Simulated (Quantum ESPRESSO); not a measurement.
# K: Eliashberg function

K, cubic, space group Im3̄m (No. 229), a = 5.285 Å. Computed with PBE in Quantum ESPRESSO: phonons by linear response on 4 × 4 × 4 wavevectors, at the computed lattice constants.

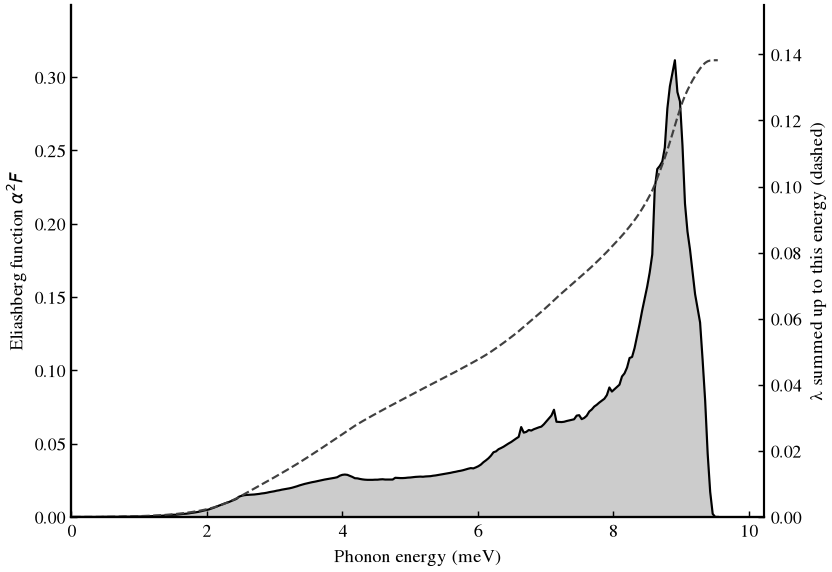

α²F counts the phonons at each energy, weighted by how strongly they scatter electrons at the Fermi level; λ is twice the integral of α²F(ω)/ω. The dashed line ends at λ = 0.14. Half of it comes from phonons under 7.3 meV, although α²F peaks at 8.9 meV: each phonon counts with one over its energy. The logarithmic mean of the phonon energies, weighted by the coupling, is 6.1 meV.

Wall times in the study that this comes from, which may hold more runs than are used here (PBE, K, 1 atom, k-mesh 12×12×12, cutoff 74 Ry, q-mesh 4×4×4), on shared hosts:

| program | run | hardware | wall time |
| --- | --- | --- | --- |
| Quantum ESPRESSO's ph.x | phonons by linear response | 4 MPI ranks of Intel Xeon at 2.70GHz | 64 min |
| Quantum ESPRESSO's matdyn.x | phonon density of states, Eliashberg function | 1 thread of Intel Xeon at 2.70GHz | 4.5 s |

Each time is that of one step. Some steps read the files of earlier runs, which need not all be listed here.

[This study's Quantum ESPRESSO runs used version 7.5.]
